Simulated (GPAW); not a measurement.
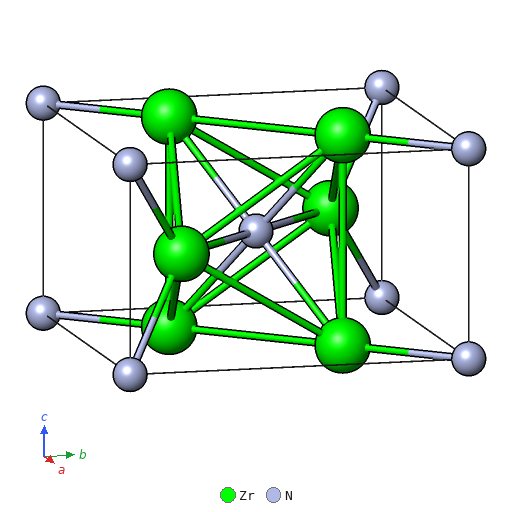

System: Zr₂N, space group P4_2/mnm (No. 136). The picture shows the conventional cell.

Starting cell:
```
Zr N
1.0
     5.41300    0.00000    0.00000
     0.00000    5.41300    0.00000
     0.00000    0.00000    3.30779
Zr N
4 2
Direct
  0.20387 0.79613 0.50000
  0.79613 0.20387 0.50000
  0.70387 0.70387 0.00000
  0.29613 0.29613 0.00000
  0.50000 0.50000 0.50000
  0.00000 0.00000 0.00000
```

Method: PAW DFT in plane waves, on a grid or in atomic orbitals, no spin polarisation; energies at scaled volumes of the given cell, shape and fractions fixed, counted from the fit's minimum, third-order Birch-Murnaghan fit (GPAW 26.7.0). Level: LDA.

k mesh 4×4×5; occupations Fermi–Dirac; smearing width 0.05 eV; potentials GPAW PAW data sets (gpaw data 1.2.1); wave cutoff 800 eV; program settings basis pw.

What does the calculation give for the energy and pressure against volume? The volume takes the values 15.18, 15.51, 15.83, 16.15, 16.48, 16.80, 17.12 Å³/atom.

A third-order Birch–Murnaghan fit gives V0 = 15.32 Å³/atom, B0 = 201 GPa and B′ = 4.1. The energy rises from 1 meV/atom at volume 15.18 Å³/atom to 110 meV/atom at 17.12 Å³/atom. The pressure falls from 1.50 GPa at volume 15.18 Å³/atom to −18.10 GPa at 17.12 Å³/atom, and changes sign near 15.30 Å³/atom.

```tsv
volume (Å³/atom)	energy (meV/atom)	pressure (GPa)
15.18	1	1.50
15.51	1	-2.70
15.83	10	-6.47
16.15	26	-9.87
16.48	48	-12.91
16.80	77	-15.65
17.12	110	-18.10
```

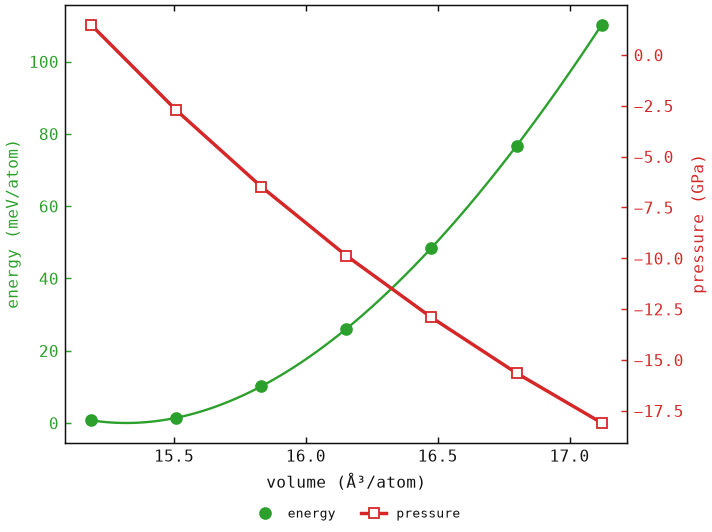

Limits of the calculation: shape and atomic fractions are frozen while scaling, which makes layered, chain and framework solids too stiff.

Cost: the LDA equation of state behind this (6 atoms in its input) took 15 min on one thread of Intel Xeon at 2.7 GHz. The host was shared with other jobs, which can slow a run.
